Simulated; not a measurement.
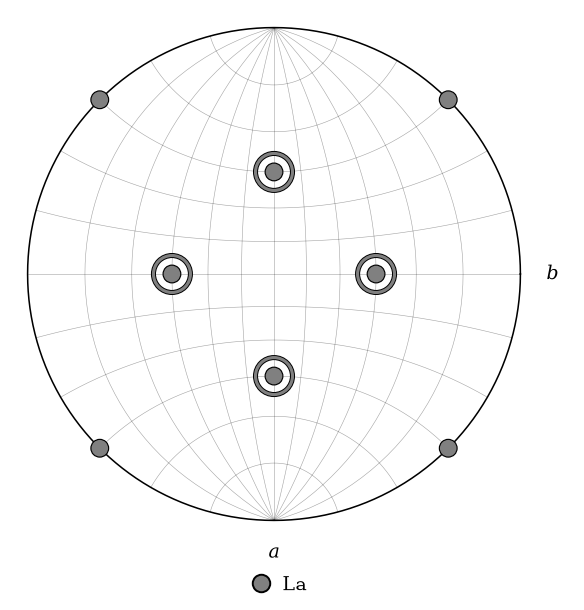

For La3In, coordinates from a relaxation with the program, DFT PBE, scalar-relativistic, plane waves, PAW: directions from one indium atom at (0, 0, 0) to its bonded neighbours, in stereographic projection down c (filled: above the plane of the page or in it, open: below). All values are computed from the atomic coordinates in the standard setting (tolerance 0.002 Å).

Neighbours are counted up to 4.02 Å for La.

```cif
data_structure
_symmetry_space_group_name_H-M 'P 1'
_symmetry_Int_Tables_number 1
_cell_length_a 5.0749
_cell_length_b 5.0749
_cell_length_c 5.0749
_cell_angle_alpha 90.000
_cell_angle_beta 90.000
_cell_angle_gamma 90.000
_cell_volume 130.70
loop_
_atom_site_label
_atom_site_type_symbol
_atom_site_fract_x
_atom_site_fract_y
_atom_site_fract_z
_atom_site_occupancy
La1 La 0.50000 0.50000 0.00000 1
La2 La 0.50000 0.00000 0.50000 1
La3 La 0.00000 0.50000 0.50000 1
In1 In 0.00000 0.00000 0.00000 1
```

### How many neighbours are there, and at what angles?

12: 12 La at 3.59 Å. Angles between bonds: 60° (24×), 90° (12×), 120° (24×), 180° (6×).

### What is the site's symmetry in the crystal?

Point group m-3m (Oh), order 48: three fourfold axes, four threefold axes, six twofold axes, nine mirror planes, an inversion centre. In No. 221, Pm-3m this is Wyckoff position 1a.

Time and hardware: the PBE cell relaxation behind this (4 atoms in its input) took 58 s of wall time on one thread of Arm Neoverse V1, with a peak memory of 0.49 GiB. Command: `dft run input.yaml --threads 1 --pin off --max-ram 2048MiB --backend cpu --events-out ev --progress --plain --runs-dir out`. The host was shared, so the time is rough. The program was a development build.
